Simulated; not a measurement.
# Au_C (0) in a 128-atom cell of C (Fd-3m), part 2 of 2

Wanted: the geometry of Au_C at charge 0 in C (Fd-3m), and the states that it brings. We take a cell of 128 host atoms with 1 C taken out and 1 Au put in.

Plane-wave PAW DFT, PBEsol; relaxation and single points of a defect supercell.

So far: Starting point; Relaxing the atoms, PBEsol.

## 3. Levels and charges at this geometry

Level of this step: plane-wave PAW DFT, PBEsol; single point of a neutral defect supercell on the structure relaxed with PBEsol; PAW set soft_1.

The relaxed structure is kept and the sampling changed to a 2×2×2 shifted mesh. This run also reports how far each state near the gap is spread, and the spin density at the nuclei.

The sampling is now a 2×2×2 shifted mesh.

Input file q0_M1.point/input.yaml:

```yaml
crystal:
  checkpoint: "../q0_M1.relax.run"
  host: checkpoint
basis:
  ecutwfc: 420
  xc_grid: 2
hamiltonian:
  xc: pbesol
  pseudopotentials: { kind: paw, paw: { folder: soft_1 }, xc_functional: pbe }
kpoints:
  mp_grid: { grid: [2, 2, 2], shift: [0.5, 0.5, 0.5] }
magnetization:
  spin_polarized: true
  initial_magnetization: 1
  spin_locking: { lock_magnetization: hard }
scf:
  occupations: { method: fermi_dirac, width: 0.01 }
  max_iter: 80
output:
  forces: true
  eigenvalues: true
  charged_corrections:
    epsilon: 5.87
    static_epsilon: 5.87
    defect_position: [0.5, 0.5, 0.5]
  eigenstates: { localisation: true }
  populations: true
  efg: {}
checkpoint:
  read: "../q0_M1.relax.run"
  write: "../q0_M1.point.run"
  compress: false
  write_wavefunctions: false
  write_every: 100000
```

Run with:

```console
$ dft run input.yaml --threads 4 --pin off --max-ram 7536MiB --backend cpu --events-out ev --progress --plain --runs-dir out
```

Numbers of over 12 decimals in the logs are rounded to 6 here.

What it wrote:

```text
[...]
crystal.checkpoint: the structure is that of <dir>, a `relax` run, at its step 13: its result, under pbesol at a charge of 0 e; 128 atoms read, 0 with a starting moment; crystal.structure_sha256 for this input is
Au: output.efg is read without spin–orbit coupling, which moves field gradients at and beside such atoms by some per cent and up to a factor of two; PAW files take it under magnetization.noncollinear and magnetization.spin_orbit
[...]
Crystal: 128 atoms, lattice volume = 718.100 Å³
Basis set: ecut = 420 eV, 14163 PW (Γ), exchange–correlation on 144×144×144 points (8 copies of the dense FFT grid, shifted against one another)
Bands: 392, of which v1, the nominal top of the filled ones, is band 264 counted from 1 (263 counted from 0)
Symmetry: 1 space group operations
[...]
k-points: 4 of 8 (time reversal used)
[...]
Starting moments: Σ|m| = 1 μB on 128 of 128 sites; this step starts from the density that it was given
[...]
SCF iter  13: F=-44320.322645 eV  HF=-44320.322645 eV  |F-HF|=2.02e-9  |Δ(HF+E_count)|=   4.09e-9  Δρ=3.49e-7 (↑3.49e-7 ↓2.89e-7)  dr2=2.68e-9  dr2_m=2.55e-10  M=1.000 μB ∫|m|=1.141 μB  ethr=1.00e-12  ⟨swp⟩=3.0  Hψ=5865  notcnv=0
SCF 1 converged in 13 iterations: F = -44320.322645 eV  dr2 = 2.68e-9
[...]
SCF converged after 13 iterations
Stability checked in part: among states of this total moment the steps that led to this state did not find it unstable. No probe was made; neither looks for a lower state of another moment (fixed_total_moment; see scf.lower_state_search)
Magnetization: 1.0000 μB (264.0000 up, 263.0000 down)
Absolute magnetization: 1.1459 μB (∫|ρ↑−ρ↓|, with the PAW one-centre terms)
[...]
Per-site moments (μB) at R_I (Å): [(-4.261206576315023e-5, 0.634218), (0.000204795, 0.633924), (-1.6592227263393315e-5, 0.633587), [... 125 left out ...]
Free energy (F): -44320.322645 eV
[...]
Internal energy: -44320.319183 eV  (E = F + TS)
E sigma→0 (E₀):  -44320.320914 eV
Entropy (-TS):   -0.003462 eV (-0.027 meV/atom)
Fermi energy:    16.065608 (↑ 16.076632, ↓ 15.964634) eV
[...]
--- Forces (eV/Å), atoms counted from 1 ---
  atom   1  C      0.03684694     0.03687938     0.03536076
  atom   2  C     -0.04222031    -0.04136194    -0.02665753
  [... 50 atoms left out ...]
  atom  53  C     -0.01537212     0.03320534     0.04210757
  atom  54  C      0.08627925     0.28270910     0.00302993
  atom  55  C      0.05003528    -0.17254310    -0.03900021
  [... 21 atoms left out ...]
  atom  77  C      0.03379005    -0.01770256     0.04279259
  atom  78  C      0.27879120     0.08770758    -0.00688100
  atom  79  C     -0.16734002     0.05062451    -0.04053682
  [... 4 atoms left out ...]
  atom  84  C      0.17955690     0.16853274     0.55870742
  atom  85  Au    -0.13092150    -0.12713957    -0.29656003
  atom  86  C     -0.08021428    -0.08651576     0.02162703
  [... 4 atoms left out ...]
  atom  91  C     -0.18709501    -0.00342231     0.08865769
  [... 37 atoms left out ...]
  max |Σ_I F_I| component: 2.67e-5 eV/Å
--- PAW observables at the nuclei: V_zz in 10²¹ V/m², potentials from the cell's mean, atoms counted from 1 ---
  [... 104 lines on atoms farther from the defect left out ...]
  atom  53  C  V_zz =    -0.519059   η = 0.2122   by run symmetry: allowed
            electrostatic potential = -419.779913 V   contact ρ = 860.053007 e/Å³   contact ρ_s (e/Å³): all electrons -0.025551, valence -0.027091
  atom  54  C  V_zz =    -0.376155   η = 0.9756   by run symmetry: allowed
[...]
atom  55  C  V_zz =    -0.408497   η = 0.4453   by run symmetry: allowed
[...]
atom  77  C  V_zz =    -0.517646   η = 0.2118   by run symmetry: allowed
[...]
atom  78  C  V_zz =    -0.371486   η = 0.9979   by run symmetry: allowed
[...]
atom  79  C  V_zz =    -0.406759   η = 0.4449   by run symmetry: allowed
[...]
atom  84  C  V_zz =    -2.065204   η = 0.3303   by run symmetry: allowed
[...]
atom  85  Au V_zz =   -91.824906   η = 0.4907   by run symmetry: allowed
[...]
atom  86  C  V_zz =    -2.743371   η = 0.2035   by run symmetry: allowed
[...]
atom  91  C  V_zz =    -0.461951   η = 0.8102   by run symmetry: allowed
[...]
--- Band table (eV; the first three rows and the last of 8) ---
[...]
[... further k-points left out ...]
--- Löwdin populations: 128 sites ---
  site symbol       q [e]    m [muB]
     0      C      3.9873    -0.0001
     1      C      3.9873     0.0004
  [... 50 atoms left out ...]
    52      C      3.9941    -0.0051
    53      C      4.1591     0.2371
    54      C      3.9975    -0.0068
  [... 21 atoms left out ...]
    76      C      3.9941    -0.0050
    77      C      4.1587     0.2355
    78      C      3.9975    -0.0068
  [... 4 atoms left out ...]
    83      C      4.2412    -0.0332
    84     Au     17.7367     0.1445
    85      C      4.2785     0.1405
  [... 4 atoms left out ...]
    90      C      4.0125     0.0039
  [... 37 atoms left out ...]
  spilling = 0.003554 (of n_electrons = 527.000000)
```

The job ended after 2.7 min (4 threads of Intel Xeon Platinum 8488C (Sapphire Rapids), shared host; peak memory 5.7 GiB).

The column dr2 measures how far the density is from self-consistency, as an energy; F and HF (Harris–Foulkes) agree once it is small.

Under PBEsol at a 2×2×2 shifted mesh the largest force component on this structure is 0.56 eV/Å, so it isn't at rest in these settings.

States next to the filling edge at the first k-point, on the run's own zero (eigenstates.tsv). The participation number counts the atoms that a state is spread over, of 128; bands count from 0.

```csv
spin,band,energy (eV),occupation,participation,largest share on,share
down,257,12.636,1.00,117.3,C4,0.01
down,258,12.677,1.00,114.3,C118,0.01
down,259,13.104,1.00,120.0,C1,0.01
down,260,13.565,1.00,118.8,C44,0.01
down,261,13.589,1.00,118.4,C50,0.01
down,262,15.880,1.00,8.7,C86,0.23
down,263,16.426,0.00,9.1,Au85,0.21
down,264,16.569,0.00,11.9,Au85,0.20
down,265,18.419,0.00,116.6,C83,0.02
down,266,18.472,0.00,111.8,C46,0.01
down,267,18.503,0.00,116.2,C43,0.02
up,258,12.667,1.00,114.2,C56,0.01
up,259,13.095,1.00,119.1,C1,0.01
up,260,13.559,1.00,118.5,C44,0.01
up,261,13.575,1.00,117.5,C50,0.01
up,262,15.756,1.00,8.4,C86,0.25
up,263,16.075,0.54,9.1,Au85,0.21
up,264,16.412,0.00,10.8,Au85,0.20
up,265,18.412,0.00,116.7,C83,0.02
up,266,18.465,0.00,110.4,C46,0.01
up,267,18.493,0.00,116.2,C128,0.02
up,268,18.560,0.00,112.8,C95,0.02
```

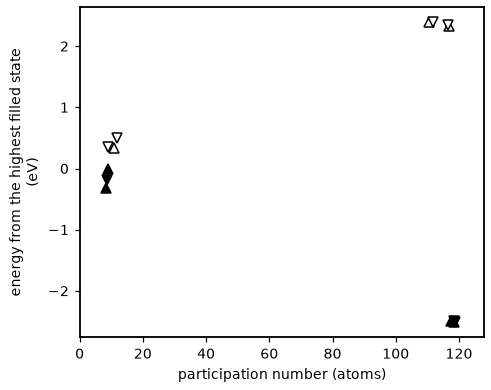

States next to the filling edge at the first k-point: energy against spread. Filled marks are occupied, open marks empty; triangles up and down are the spins.

Löwdin populations of the atoms near the centre, and their excess over far atoms of the same element, which can also hold differences between inequivalent host sites (the log counts sites from 0):

```csv
atom,distance from the centre (Å),electrons,excess
Au85,0.12,17.737,-
C54,1.84,4.159,0.172
C78,1.85,4.159,0.171
C84,1.91,4.241,0.254
C86,1.95,4.278,0.291
C55,2.54,3.998,0.010
C79,2.55,3.998,0.010
C91,2.55,4.013,0.025
```

The largest moments in the atoms' spheres: Au85 0.11, C54 0.10, C78 0.10, C86 0.06, C30 0.01, C102 0.01 μB.

Isotropic hyperfine couplings from the contact spin densities (Fermi contact term with core polarisation, no dipolar part), the largest:

```csv
atom,isotope,distance from the centre (Å),contact spin density (e/Å³),A (MHz)
Au85,197Au,0.12,-2.97,-34.2
C30,13C,3.91,0.134,22.3
C102,13C,3.92,0.133,22.2
C54,13C,1.84,0.103,17.2
C78,13C,1.85,0.103,17.1
C22,13C,3.90,0.0914,15.2
C70,13C,3.90,0.0906,15.1
C118,13C,3.92,0.0837,13.9
C94,13C,3.92,0.0832,13.9
C24,13C,3.90,0.0682,11.4
```

From the caveats of place-levels on the PBEsol run of this state at a 2×2×2 shifted mesh, each cut to its opening words:

- charge 0 (1 μB): its moments are held at its close (magnetization.spin_locking), by a field of 0.010 eV a Bohr magneton, and its energy and levels are of the state that this [...]

## 4. Results

```
charge                                                                 : 0
total moment                                                           : 1.00 μB, locked in the input
energy gained in the first finished relaxation of this state as set up : 26.83 eV, from the randomly displaced start
largest displacement from the ideal sites                              : 0.41 Å
neighbours of Au85                                                     : C 1.87, C 1.87, C 1.91, C 1.91, C 2.48, C 2.49, C 2.49, C 2.49 Å
move of Au85 off its site                                              : 0.12 Å
states at the filling edge                                             : filled in part
```

At charge 0 the cell relaxes by 26.83 eV from its start (a figure that depends in part on that start) in its first finished relaxation; after the last one (PBEsol) atoms stand up to 0.41 Å from the ideal sites. place-levels (PBEsol) holds charge 0 at 1 μB, and puts (+1/0) at 1.46 eV and (0/−1) at 2.71 eV above the valence top, with a gap of 4.02 eV. The energy fell by 26.833 eV from the randomly displaced start; against the sites as typed, C86 ends farthest off, by 0.41 Å, once the mean shift is taken out. Under PBEsol at a 2×2×2 shifted mesh, some levels at the filling edge are filled in part, under a smearing of 0.01 eV. Keep in mind: PBEsol makes the gap too small and tends to spread out bound carriers; spin–orbit coupling, which can matter with heavy atoms, is left out; force components of up to 0.56 eV/Å remain in a run at the final settings.

[Logs are printed without paths, hosts, clocks, repeated set-up lines and the standing remarks that a program may print on its own settings, such as how far it seeks lower states.]

[Hosts, paths, dates, database ids (printed as entryN), source tags and the programs' standing remarks are cut or masked in the printed files.]

[A defect's name tells the site on which it was built; relaxed atoms can leave that site.]

[For some hosts the program warned that the k-mesh of the response run may be too coarse for force constants and the static dielectric constant; such warnings are not shown here.]
